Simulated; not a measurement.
C2H7FSi: molecular dynamics

C2H7FSi, computed with RKS PBE-d3bj/def2-SVP.

The geometry comes from this level: PBE-D4/def2-SVP. Figures and captions count atoms from 1; the log counts them from 0 in places.

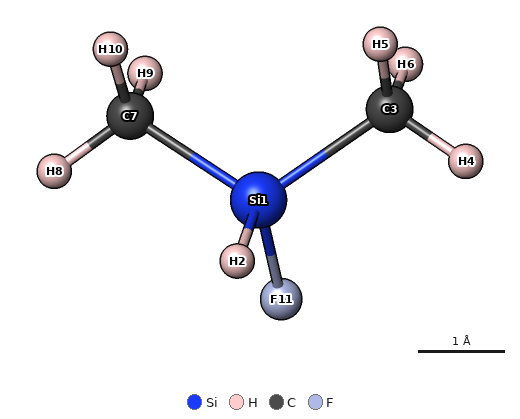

The input geometry (ball-and-stick view, seen at a tilt; atoms are numbered from 1 in the order of the input). Bond lengths as drawn: C–H 1.11 Å, C–Si 1.88 Å, F–Si 1.65 Å and H–Si 1.51 Å.

## Input file
```yaml
crystal:
  periodic: [false, false, false]
  atoms:
    - {symbol: Si, position_ang: [-0.284350, -0.482934, 0.439695]}
    - {symbol: H, position_ang: [-0.319539, -0.549242, 1.944165]}
    - {symbol: C, position_ang: [1.482145, -0.550267, -0.187602]}
    - {symbol: H, position_ang: [1.984158, -1.487242, 0.128593]}
    - {symbol: H, position_ang: [2.071805, 0.302962, 0.208006]}
    - {symbol: H, position_ang: [1.509696, -0.501830, -1.295737]}
    - {symbol: C, position_ang: [-1.199355, 1.031716, -0.182332]}
    - {symbol: H, position_ang: [-2.252483, 1.036715, 0.164846]}
    - {symbol: H, position_ang: [-1.202115, 1.060768, -1.291533]}
    - {symbol: H, position_ang: [-0.714600, 1.960841, 0.183653]}
    - {symbol: F, position_ang: [-1.075382, -1.821499, -0.111731]}
basis:
  gaussian: {orbitals: def2-SVP}
hamiltonian: {xc: {name: PBE}, dispersion: d3bj}
md: {timestep: 1 fs, n_steps: 15, ensemble: nvt_langevin, temperature: 500, initial_velocities: maxwell_boltzmann, friction: 0.01, seed: 554}
scf: {omitted_lower_state_checks: [starts]}
```

Hardware: 4 threads of Arm Neoverse V1, 23 GiB of memory available, shared host.

Launch command:
```bash
dft run in.yaml --threads 4 --pin off --events-out ev --progress --plain --max-ram 3916MiB
```

## Log
```
Functional definition: PBE
  name "PBE"
  cite "Perdew, Burke & Ernzerhof, Phys. Rev. Lett. 77, 3865 (1996) doi:10.1103/PhysRevLett.77.3865"
  parent pbe
  parameter kappa = 0.804
  parameter beta = 0.06672455060314922
  exchange = pbe_x(kappa = kappa, mu = beta*pi^2/3)
  correlation = pbe_c(beta = beta)
these checks for a lower state are left out or cut short: starts
1066 factors; their error is unknown
mean field evaluation 1: about -12756.3131 eV, gradient 7.3e1 eV
mean field evaluation 2: about -12741.4822 eV, gradient 1.0e2 eV
mean field evaluation 4: about -12768.7046 eV, gradient 6.5e0 eV
mean field evaluation 8: about -12768.7789 eV, gradient 4.3e-2 eV
mean field evaluation 16: about -12768.7180 eV, gradient 3.6e-5 eV
mean field -12768.71795180 eV, -469.2417297806 hartree, gradient 3.6e-5 eV, S^2 0.000000; 0 other end points of the search recorded, 0 dependent functions left out
the calculation of the forces begins
reference -12768.71798578 eV, -469.2417310295 hartree; 21, 21 occupied and 74, 74 virtual orbitals, 1066 factors
md step     0: t =     0.00 fs  T =   454.5 K  F+E_penalty+E_count = -12768.91196759 eV  E_kin = 0.646300 eV  (24 SCF iters)
these checks for a lower state are left out or cut short: starts, cluster_reference, orbital_swaps, neighbouring_geometries, increment
1066 factors; their error is unknown
mean field -12768.63629285 eV, -469.2387288697 hartree, gradient 2.0e-5 eV, S^2 0.000000; 0 other end points of the search recorded, 0 dependent functions left out
[... from here on the field's lines of each further geometry are left out, up to the last ...]
md step     1: t =     1.00 fs  T =   427.4 K  F+E_penalty+E_count = -12768.83034851 eV  E_kin = 0.607721 eV  (28 SCF iters, 3 dispersion substeps)
md step     2: t =     2.00 fs  T =   347.7 K  F+E_penalty+E_count = -12768.67467752 eV  E_kin = 0.494432 eV  (27 SCF iters, 3 dispersion substeps)
md step     3: t =     3.00 fs  T =   315.0 K  F+E_penalty+E_count = -12768.62119586 eV  E_kin = 0.447827 eV  (27 SCF iters, 3 dispersion substeps)
md step     4: t =     4.00 fs  T =   343.7 K  F+E_penalty+E_count = -12768.67612101 eV  E_kin = 0.488748 eV  (28 SCF iters, 3 dispersion substeps)
md step     5: t =     5.00 fs  T =   346.5 K  F+E_penalty+E_count = -12768.69396971 eV  E_kin = 0.492732 eV  (28 SCF iters, 3 dispersion substeps)
md step     6: t =     6.00 fs  T =   322.9 K  F+E_penalty+E_count = -12768.60614102 eV  E_kin = 0.459094 eV  (29 SCF iters, 3 dispersion substeps)
md step     7: t =     7.00 fs  T =   219.4 K  F+E_penalty+E_count = -12768.46228095 eV  E_kin = 0.312015 eV  (29 SCF iters, 3 dispersion substeps)
md step     8: t =     8.00 fs  T =   182.3 K  F+E_penalty+E_count = -12768.38175483 eV  E_kin = 0.259186 eV  (28 SCF iters, 3 dispersion substeps)
md step     9: t =     9.00 fs  T =   219.3 K  F+E_penalty+E_count = -12768.43637395 eV  E_kin = 0.311763 eV  (28 SCF iters, 3 dispersion substeps)
md step    10: t =    10.00 fs  T =   299.9 K  F+E_penalty+E_count = -12768.55830694 eV  E_kin = 0.426447 eV  (27 SCF iters, 3 dispersion substeps)
md step    11: t =    11.00 fs  T =   347.0 K  F+E_penalty+E_count = -12768.60021340 eV  E_kin = 0.493421 eV  (26 SCF iters, 3 dispersion substeps)
md step    12: t =    12.00 fs  T =   292.0 K  F+E_penalty+E_count = -12768.50897478 eV  E_kin = 0.415185 eV  (27 SCF iters, 3 dispersion substeps)
md step    13: t =    13.00 fs  T =   226.5 K  F+E_penalty+E_count = -12768.39903284 eV  E_kin = 0.322008 eV  (27 SCF iters, 3 dispersion substeps)
md step    14: t =    14.00 fs  T =   271.8 K  F+E_penalty+E_count = -12768.42575204 eV  E_kin = 0.386457 eV  (28 SCF iters, 3 dispersion substeps)
the calculation of the forces begins
reference -12768.37484670 eV, -469.2291209008 hartree; 21, 21 occupied and 74, 74 virtual orbitals, 1066 factors
these checks for a lower state are left out or cut short: starts
1066 factors; their error is unknown
mean field -12768.37481243 eV, -469.2291196416 hartree, gradient 2.2e-5 eV, S^2 0.000000; 0 other end points of the search recorded, 0 dependent functions left out
the calculation of the forces begins
reference -12768.37484670 eV, -469.2291209008 hartree; 21, 21 occupied and 74, 74 virtual orbitals, 1066 factors
md step    15: t =    15.00 fs  T =   391.3 K  F+E_penalty+E_count = -12768.56696985 eV  E_kin = 0.556425 eV  (12 SCF iters, 3 dispersion substeps)
```

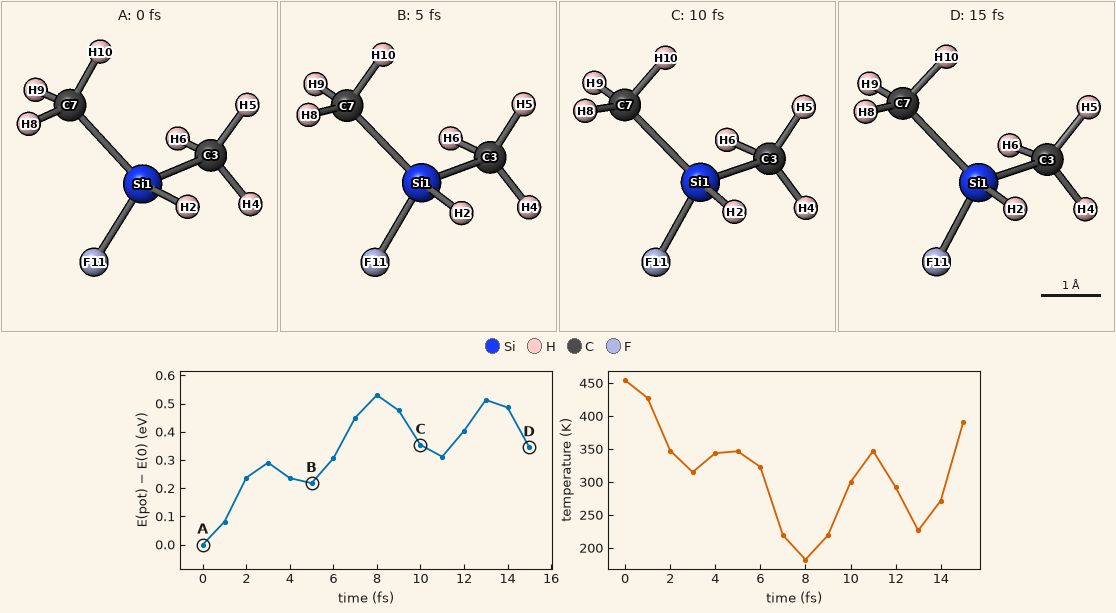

Frames of the molecular dynamics (ball-and-stick, seen at a tilt) above the curves, on which the letters mark them. The trajectory kept here has 16 frames over 15 fs. The temperature starts at 455 K, ranges from 182 to 455 K and averages 279 K over the second half. The potential energy ends 0.345 eV above its first value. After an unweighted best fit of the last frame on the first, the root-mean-square displacement is 0.13 Å.

```
Total energy: -12768.56700411 eV, -469.2361825557 hartree
Atom 0 at    -0.326889    -0.449263     0.453401 Å, force    -0.552802    -0.410314    -0.535333 eV/Å
Atom 1 at    -0.541329    -0.508593     1.918273 Å, force     0.158780     0.175147     0.450193 eV/Å
Atom 2 at     1.448766    -0.680384    -0.142775 Å, force     1.416174     0.487684     0.794743 eV/Å
Atom 3 at     1.957764    -1.678839     0.086543 Å, force    -0.800955     0.827601     0.172123 eV/Å
Atom 4 at     2.198898     0.138697     0.170282 Å, force    -0.876519    -0.803616    -0.348223 eV/Å
Atom 5 at     1.389805    -0.671042    -1.234383 Å, force     0.028495     0.184431    -0.659661 eV/Å
Atom 6 at    -1.241250     1.091302    -0.239106 Å, force     2.920918    -0.688120    -1.042797 eV/Å
Atom 7 at    -2.216789     1.307182     0.123439 Å, force    -1.425417     0.100371     0.549725 eV/Å
Atom 8 at    -1.176290     1.156639    -1.375932 Å, force    -0.156065    -0.055027     0.982191 eV/Å
Atom 9 at    -0.521219     1.841839     0.174790 Å, force    -0.356754     0.375430    -0.226925 eV/Å
Atom 10 at    -1.004114    -1.842433    -0.102347 Å, force    -0.355856    -0.193587    -0.136037 eV/Å
Dipole moment:     0.214050     0.367362    -0.025679 e Å
Checks for a lower state left out: starts
```

## Trajectory as extended XYZ (Å, eV, eV/Å), 9 of the 16 frames kept, from step=0 to step=15
```
11
Properties=species:S:1:pos:R:3:forces:R:3 step=0 time_fs=0.0 energy=-12768.91197 temperature=454.5
Si   -0.2843   -0.4829    0.4397    0.0116   0.0186   0.0279
H    -0.3195   -0.5492    1.9442   -0.0009  -0.0021  -0.0227
C     1.4821   -0.5503   -0.1876   -0.0055  -0.0054  -0.0090
H     1.9842   -1.4872    0.1286   -0.0056   0.0118  -0.0007
H     2.0718    0.3030    0.2080   -0.0081  -0.0047  -0.0035
H     1.5097   -0.5018   -1.2957    0.0036   0.0002   0.0108
C    -1.1994    1.0317   -0.1823    0.0016  -0.0064  -0.0102
H    -2.2525    1.0367    0.1648    0.0104  -0.0013  -0.0021
H    -1.2021    1.0608   -1.2915    0.0002   0.0053   0.0110
H    -0.7146    1.9608    0.1837   -0.0022  -0.0092  -0.0005
F    -1.0754   -1.8215   -0.1117   -0.0052  -0.0068  -0.0010
11
Properties=species:S:1:pos:R:3:forces:R:3 step=2 time_fs=2.0 energy=-12768.67468 temperature=347.7
Si   -0.2860   -0.4717    0.4416   -0.3561  -0.4931   0.4908
H    -0.3916   -0.5694    1.9802    0.1609   0.1488  -0.5948
C     1.4817   -0.5746   -0.1891    0.3089   0.3673   2.0151
H     1.9804   -1.5318    0.1366   -0.2104   0.5993  -0.1882
H     2.0560    0.3245    0.2035   -0.2335  -0.7414  -0.2290
H     1.4677   -0.5051   -1.2530    0.0856  -0.0174  -1.5513
C    -1.2136    1.0348   -0.1870    2.7887  -0.4209  -2.3104
H    -2.1860    1.1058    0.1588   -2.8013  -0.0087   0.7996
H    -1.1716    1.1067   -1.3406   -0.2008  -0.1915   1.3210
H    -0.6963    1.9198    0.1777    0.4347   0.6742   0.2547
F    -1.0647   -1.8247   -0.1095    0.0233   0.0833  -0.0076
11
Properties=species:S:1:pos:R:3:forces:R:3 step=4 time_fs=4.0 energy=-12768.67612 temperature=343.7
Si   -0.2893   -0.4605    0.4441   -0.6612  -1.0192   0.8012
H    -0.4569   -0.5908    2.0044    0.3097   0.3043  -0.9408
C     1.4837   -0.5962   -0.1858    0.0006   0.6357   1.2815
H     1.9744   -1.5616    0.1358   -0.2365   0.7093  -0.2802
H     2.0411    0.3150    0.1988   -0.0774  -0.7769  -0.2311
H     1.4174   -0.4985   -1.2687    0.1972  -0.1648  -0.6968
C    -1.2197    1.0358   -0.2006    1.9331   0.2344  -1.3808
H    -2.2066    1.1849    0.1761   -1.4895  -0.1919   0.2679
H    -1.1519    1.1403   -1.3426   -0.3147  -0.2479   1.1386
H    -0.6671    1.9066    0.1905    0.2854   0.3493   0.0655
F    -1.0543   -1.8280   -0.1059    0.0533   0.1678  -0.0248
11
Properties=species:S:1:pos:R:3:forces:R:3 step=6 time_fs=6.0 energy=-12768.60614 temperature=322.9
Si   -0.2936   -0.4516    0.4482   -0.8665  -1.3002   0.6891
H    -0.5065   -0.5941    1.9988    0.3936   0.3773  -0.8751
C     1.4882   -0.6151   -0.1775   -1.2015   1.0973  -0.7976
H     1.9504   -1.5635    0.1358    0.1512  -0.0525  -0.1119
H     2.0277    0.2786    0.1863    0.4359  -0.1034   0.0254
H     1.3749   -0.4973   -1.3123    0.4128  -0.3994   0.9978
C    -1.2249    1.0377   -0.2190    0.0103   1.1869   1.7518
H    -2.2738    1.2624    0.2011    1.0226  -0.7135  -0.6953
H    -1.1469    1.1543   -1.2986   -0.2583  -0.0517  -0.6560
H    -0.6320    1.9023    0.2115   -0.1689  -0.2435  -0.2956
F    -1.0444   -1.8304   -0.1030    0.0688   0.2027  -0.0327
11
Properties=species:S:1:pos:R:3:forces:R:3 step=8 time_fs=8.0 energy=-12768.38176 temperature=182.3
Si   -0.2999   -0.4454    0.4528   -0.8765  -1.3311   0.0401
H    -0.5359   -0.5864    1.9565    0.3641   0.3725  -0.2769
C     1.4896   -0.6321   -0.1689   -2.4284   1.6708  -2.0858
H     1.9215   -1.5577    0.1308    0.6773  -1.2352   0.2377
H     2.0295    0.2355    0.1706    0.9496   0.6873   0.3274
H     1.3529   -0.5096   -1.3308    0.5131  -0.4932   1.6666
C    -1.2304    1.0444   -0.2309   -0.6652   1.1299   3.3193
H    -2.3065    1.3145    0.2057    1.8314  -0.9560  -0.9849
H    -1.1471    1.1677   -1.2773   -0.1780   0.0953  -1.8911
H    -0.6050    1.8773    0.2133   -0.2224  -0.1027  -0.2943
F    -1.0346   -1.8323   -0.0998    0.0350   0.1624  -0.0581
11
Properties=species:S:1:pos:R:3:forces:R:3 step=9 time_fs=9.0 energy=-12768.43637 temperature=219.3
Si   -0.3035   -0.4430    0.4542   -0.8274  -1.3058  -0.4375
H    -0.5455   -0.5791    1.9263    0.3052   0.3413   0.2149
C     1.4867   -0.6393   -0.1652   -2.2375   1.7140  -1.8644
H     1.9191   -1.5692    0.1290    0.5979  -1.1668   0.2331
H     2.0472    0.2228    0.1690    0.8392   0.5638   0.2731
H     1.3505   -0.5226   -1.3197    0.4883  -0.4527   1.4900
C    -1.2331    1.0496   -0.2326   -0.6021   0.8460   2.7230
H    -2.3012    1.3256    0.1982    1.7048  -0.9260  -0.9072
H    -1.1468    1.1741   -1.2886   -0.1960   0.0471  -1.4813
H    -0.5955    1.8594    0.2081   -0.0850   0.1931  -0.1713
F    -1.0296   -1.8339   -0.0993    0.0126   0.1460  -0.0724
11
Properties=species:S:1:pos:R:3:forces:R:3 step=11 time_fs=11.0 energy=-12768.60021 temperature=347.0
Si   -0.3106   -0.4418    0.4555   -0.6785  -1.0808  -1.4572
H    -0.5554   -0.5567    1.8704    0.1374   0.2403   1.3270
C     1.4743   -0.6514   -0.1605   -0.4442   1.0217   0.2843
H     1.9391   -1.6204    0.1282   -0.1818   0.2233  -0.0695
H     2.1026    0.2115    0.1716    0.0551  -0.3364  -0.0733
H     1.3623   -0.5633   -1.2606    0.2696  -0.2151  -0.0797
C    -1.2395    1.0625   -0.2308    0.6885  -0.0250   0.0410
H    -2.2497    1.3290    0.1689    0.2419  -0.5414  -0.2886
H    -1.1491    1.1785   -1.3411   -0.2795  -0.1215   0.3855
H    -0.5800    1.8295    0.1978    0.2675   0.7764   0.0427
F    -1.0191   -1.8370   -0.0995   -0.0761   0.0585  -0.1122
11
Properties=species:S:1:pos:R:3:forces:R:3 step=13 time_fs=13.0 energy=-12768.39903 temperature=226.5
Si   -0.3180   -0.4439    0.4551   -0.5854  -0.7765  -1.7167
H    -0.5515   -0.5349    1.8592    0.0586   0.1889   1.6301
C     1.4602   -0.6651   -0.1551    1.1188   0.4742   2.4380
H     1.9573   -1.6694    0.1098   -0.7533   1.1073  -0.0684
H     2.1597    0.1901    0.1726   -0.6587  -0.9441  -0.3341
H     1.3808   -0.6238   -1.2079    0.0266   0.0751  -2.0413
C    -1.2446    1.0776   -0.2314    2.9899  -0.8293  -1.8789
H    -2.1996    1.3197    0.1388   -1.9276   0.0748   0.5984
H    -1.1568    1.1743   -1.3861   -0.2876  -0.1505   1.5172
H    -0.5570    1.8215    0.1923    0.2172   0.8383  -0.0095
F    -1.0112   -1.8389   -0.1017   -0.1985  -0.0584  -0.1348
11
Properties=species:S:1:pos:R:3:forces:R:3 step=15 time_fs=15.0 energy=-12768.56697 temperature=391.3
Si   -0.3269   -0.4493    0.4534   -0.5528  -0.4103  -0.5353
H    -0.5413   -0.5086    1.9183    0.1588   0.1751   0.4502
C     1.4488   -0.6804   -0.1428    1.4162   0.4877   0.7947
H     1.9578   -1.6788    0.0865   -0.8010   0.8276   0.1721
H     2.1989    0.1387    0.1703   -0.8765  -0.8036  -0.3482
H     1.3898   -0.6710   -1.2344    0.0285   0.1844  -0.6597
C    -1.2412    1.0913   -0.2391    2.9209  -0.6881  -1.0428
H    -2.2168    1.3072    0.1234   -1.4254   0.1004   0.5497
H    -1.1763    1.1566   -1.3759   -0.1561  -0.0550   0.9822
H    -0.5212    1.8418    0.1748   -0.3568   0.3754  -0.2269
F    -1.0041   -1.8424   -0.1023   -0.3559  -0.1936  -0.1360
```

## Summary

```csv
quantity,value
outcome,finished
mean temperature over the second half,279 K
trajectory,"15 steps, 15 fs"
ensemble,nvt_langevin
temperature in the input,500 K
time step,1 fs
potential energy (last step),−12768.5670 eV
mean-field energy (last step),−12768.3748 eV
dispersion energy (last step),−0.1922 eV
SCF solution under orbital rotations (last step),stable
largest force (length of the vector) (last step),3.177 eV/Å
dipole moment (last step),2.05 D
wall time,14 s (CPU time 48 s)
peak memory,0.36 GiB
```

So short a trajectory is not equilibrated. The logged temperature at the start can lie below the typed one, since it is counted over all degrees of freedom. The temperature stays far from the 500 K of the thermostat over the second half: the run isn't equilibrated.
